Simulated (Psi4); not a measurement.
**HF (hydrogen fluoride): HSE06/cc-pVTZ**

Aim: the vertical singlet–triplet gap of HF (hydrogen fluoride) at HSE06/cc-pVTZ, from 2 runs. 

Program for the calculation: Psi4 1.11.

**Experimental background.**

From NIST CCCBDB, for the gas: dipole moment 1.82 D.

How close the calculation comes is told below.

### 1 The system as given

The species is HF (2 atoms), meant as a singlet with charge 0. As SMILES, `F`. The shape is that of a PBE0-D4/def2-TZVP optimisation.

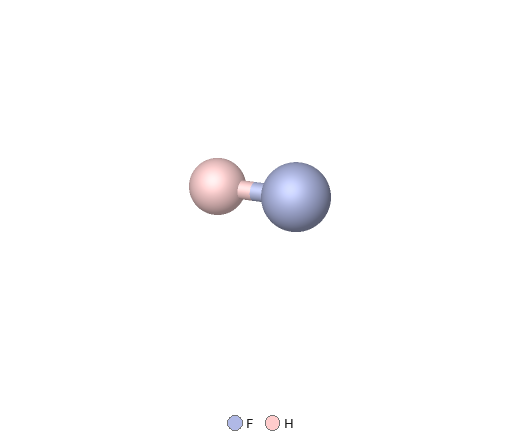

Viewed from a chosen angle; fluorine light blue, hydrogen pink.

### 2 A single-point energy at HSE06/cc-pVTZ

File fh.in:

```
memory 1600 mb

molecule molecule1 {
  0 1
  F     -0.390000     0.144600    -0.196400
  H      0.390000    -0.144600     0.196400
  symmetry c1
  no_reorient
  no_com
}

set reference rks
set puream true
set e_convergence 1e-09
set d_convergence 1e-08
set scf_type pk
set dft_radial_points 99
set dft_spherical_points 590

energy("hse06/cc-pVTZ")
print_variables()
```

Launch:

```sh
$ psi4 fh.in fh.out -n 1
```

fh.out:

```text
[...]
  Running in c1 symmetry.
[...]
  Nuclear repulsion =    5.176952311050555
[...]
  Multiplicity = 1
[...]
  Nalpha       = 5
  Nbeta        = 5
[...]
    Number of basis functions: 44
[...]
   @RKS iter   1:  -100.34202802840817   -2.03196e-01   9.65198e-03 ADIIS/DIIS
[...]
   @RKS iter   8:  -100.39465528287319   -5.25802e-13   1.75815e-09 DIIS
[...]
    Orbital Energies [Eh]
    ---------------------
    Doubly Occupied:
       1A    -24.736346     2A     -1.205890     3A     -0.541826
       4A     -0.405045     5A     -0.405045
[...]
  @RKS Final Energy:  -100.39465528287319
   => Energetics <=
    Nuclear Repulsion Energy =              5.1769523110505551
    One-Electron Energy =                -150.5897304697334675
    Two-Electron Energy =                  53.3237933525591572
    DFT Exchange-Correlation Energy =      -8.3056704767494320
    Empirical Dispersion Energy =           0.0000000000000000
    VV10 Nonlocal Energy =                  0.0000000000000000
    Total Energy =                       -100.3946552828731882
[...]
 Multipole Moments:
 ------------------------------------------------------------------------------------
     Multipole            Electronic (a.u.)      Nuclear  (a.u.)        Total (a.u.)
 ------------------------------------------------------------------------------------
 L = 1.  Multiply by 2.5417464519 to convert [e a0] to [Debye]
 Dipole X            :          6.5070219           -5.8959455            0.6110764
 Dipole Y            :         -2.4126035            2.1860352           -0.2265683
 Dipole Z            :          3.2768695           -2.9691377            0.3077318
 Magnitude           :                                                    0.7207263
[...]
```

Run time: 16 s. Hardware: 1 thread of Intel Xeon at 2.50GHz (Skylake/Cascade Lake), shared host; peak memory 0.38 GiB.

### 3 The triplet at the same level

File fh.xyz:

```xyz
2
FH
F     -0.390000     0.144600    -0.196400
H      0.390000    -0.144600     0.196400
```

File job.py:

```python
import psi4

psi4.set_memory(1600000000)
psi4.set_num_threads(1)
psi4.set_output_file('psi4.out', False)

with open('fh.xyz') as f:
    atoms = ''.join(f.readlines()[2:])
mol = psi4.geometry('0 3\n' + atoms + 'symmetry c1')

psi4.set_options({
    'basis': 'cc-pVTZ',
    'reference': 'uks',
    'puream': True,
    'e_convergence': 1e-09,
    'd_convergence': 1e-08,
    'scf_type': 'pk',
    'dft_radial_points': 99,
    'dft_spherical_points': 590,
    'maxiter': 100,
})

e, wfn = psi4.energy('hse06', molecule=mol, return_wfn=True)
psi4.oeprop(wfn, 'MULLIKEN_CHARGES', 'MAYER_INDICES', 'DIPOLE', title='HSE06')
print('E =', round(e, 9))
```

Launch:

```sh
$ python job.py
```

psi4.out:

```text
[...]
  Running in c1 symmetry.
[...]
  Nuclear repulsion =    5.176952311050555
[...]
  Multiplicity = 3
[...]
  Nalpha       = 6
  Nbeta        = 4
[...]
    Number of basis functions: 44
[...]
   @UKS iter   1:  -100.01359150153037    1.25241e-01   4.22699e-03 ADIIS/DIIS
[...]
   @UKS iter   9:  -100.02532463211260   -1.70530e-13   2.09591e-09 DIIS
[...]
   @S^2 Observed:                2.001565629E+00
[...]
    Orbital Energies [Eh]
    ---------------------
    Alpha Occupied:
       1A    -25.040329     2A     -1.475841     3A     -0.766164
       4A     -0.740387     5A     -0.642528     6A     -0.096143
    Alpha Virtual:
       7A      0.293720     8A      0.503838     9A      0.514134
      10A      0.548800    11A      0.668144    12A      0.688733
      13A      1.042307    14A      1.204020    15A      1.705073
      16A      1.705401    17A      1.926587    18A      2.013823
      19A      2.060613    20A      2.708160    21A      3.180516
      22A      3.180817    23A      3.464060    24A      3.479603
      25A      3.790448    26A      3.810229    27A      3.824457
[...]
  @UKS Final Energy:  -100.02532463211260
   => Energetics <=
    Nuclear Repulsion Energy =              5.1769523110505551
    One-Electron Energy =                -148.0813861252448191
    Two-Electron Energy =                  51.0643490258625690
    DFT Exchange-Correlation Energy =      -8.1852398437808915
    Empirical Dispersion Energy =           0.0000000000000000
    VV10 Nonlocal Energy =                  0.0000000000000000
    Total Energy =                       -100.0253246321125999
[...]
 Multipole Moments:
 ------------------------------------------------------------------------------------
     Multipole            Electronic (a.u.)      Nuclear  (a.u.)        Total (a.u.)
 ------------------------------------------------------------------------------------
 L = 1.  Multiply by 2.5417464519 to convert [e a0] to [Debye]
 Dipole X            :         -0.0000000           -0.0000000           -0.0000000
 Dipole Y            :         -0.0000000            0.0000000           -0.0000000
 Dipole Z            :         -1.7849640            0.8627082           -0.9222558
 Magnitude           :                                                    0.9222558
[...]
  Mulliken Charges: (a.u.)
   Center  Symbol    Alpha    Beta     Spin     Total
       1     F     4.69284  3.77561  0.91723  0.53155
       2     H     1.30716  0.22439  1.08277 -0.53155
   Total alpha =  6.00000, Total beta =  4.00000, Total charge = -0.00000
  Mayer Bond Indices:
  Total Bond Index:
  Irrep: 1 Size: 2 x 2
                 1                   2
[...]
```

Standard output:

```text
E = -100.025324632
```

Wall time 21 s (1 thread of Intel Xeon at 2.50GHz (Skylake/Cascade Lake), shared host); peak memory 0.38 GiB.

### 4 Summary of results

At HSE06/cc-pVTZ:

```
                                        quantity          value
                           singlet: total energy  -100.39466 Eh
                          singlet: dipole moment         1.83 D
                            singlet: HOMO energy      -11.02 eV
                            singlet: LUMO energy        0.76 eV
                          singlet: HOMO–LUMO gap       11.79 eV
                           triplet: total energy  -100.02532 Eh
                          triplet: dipole moment         2.34 D
     triplet: HOMO energy (highest over α and β)       -2.62 eV
                                   triplet: ⟨S²⟩          2.002
vertical energy of the triplet above the singlet      10.050 eV
```

What this shows: At this shape the triplet lies 10.05 eV (970 kJ/mol) above the singlet. At HSE06/cc-pVTZ: Experiment gives 1.82 D for the dipole moment (NIST CCCBDB), so the computed value is 0.01 D (0.7 %) too high.
